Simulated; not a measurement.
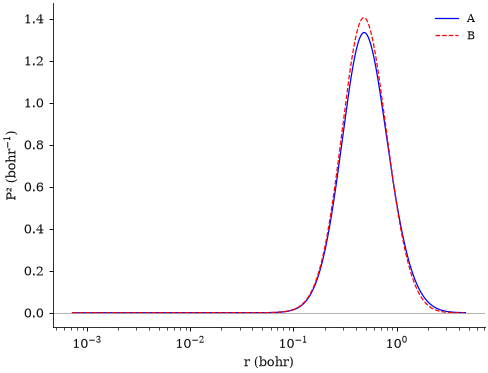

Two charge states of ytterbium were computed: Yb²⁺ in [Xe] 4f14; Yb³⁺ in [Xe] 4f13. Method: scalar-relativistic Kohn-Sham, r2SCAN, spin-unpolarised, spherical densities, finite nucleus; computed with the in-house radial solver.

The plot shows P² of the 4f orbital in both runs (large components where relativistic).

> Assign A and B.

A is Yb²⁺ in [Xe] 4f14 (⟨r⟩ = 0.777 bohr, eigenvalue −17.4 eV); B is Yb³⁺ in [Xe] 4f13 (⟨r⟩ = 0.730 bohr, eigenvalue −35.9 eV). Fewer electrons screen less, so the orbital shrinks.

Cost: of two timed runs behind this, the shorter took 0.11 s of wall time and the longer 0.12 s, on one thread (processor not recorded).
